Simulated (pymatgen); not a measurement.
# X-ray powder lines of Na₂RuO₃

Na₂RuO₃ is monoclinic, space group C2/m (No. 12). The X-ray powder pattern was calculated from the crystal structure from 10° to 50° for Cu Kα radiation (1.5418 Å) (kinematic theory, neutral, spherical atoms, B factors of 0.7 to 1.0 Å²). Lines under 0.5 % of the strongest are left out.

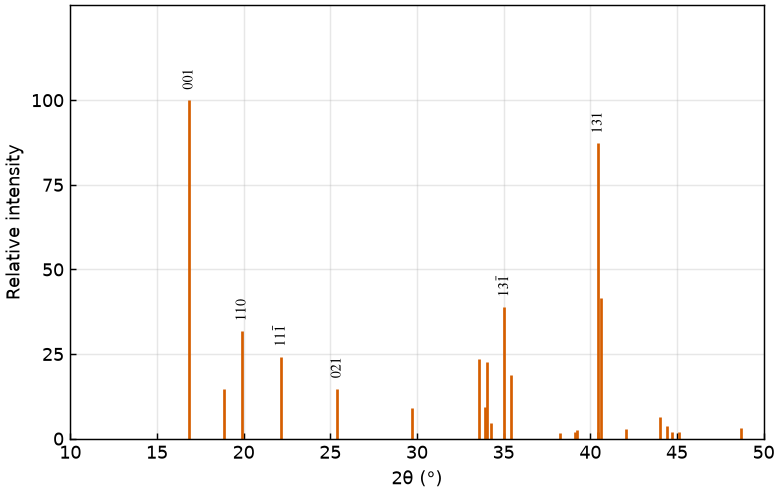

## Read from the plot

1. Which spacing of lattice planes gives the strongest line?
2. Where would the line at 35.02° stand with Co Kα radiation (1.79026 Å)?

## Answers

1. d = λ / (2 sin θ) = 1.5418 / (2 × sin 8.425°) = 5.262 Å; the planes are (001).
2. The spacing stays at 2.562 Å, so sin θ = 1.79026 / (2 × 2.562) = 0.3494 and 2θ = 40.9°.

The run (pymatgen, X-ray powder pattern, Na2RuO3) took 1.2 s on 1 thread of Intel Xeon 6975P-C (Granite Rapids), shared host.
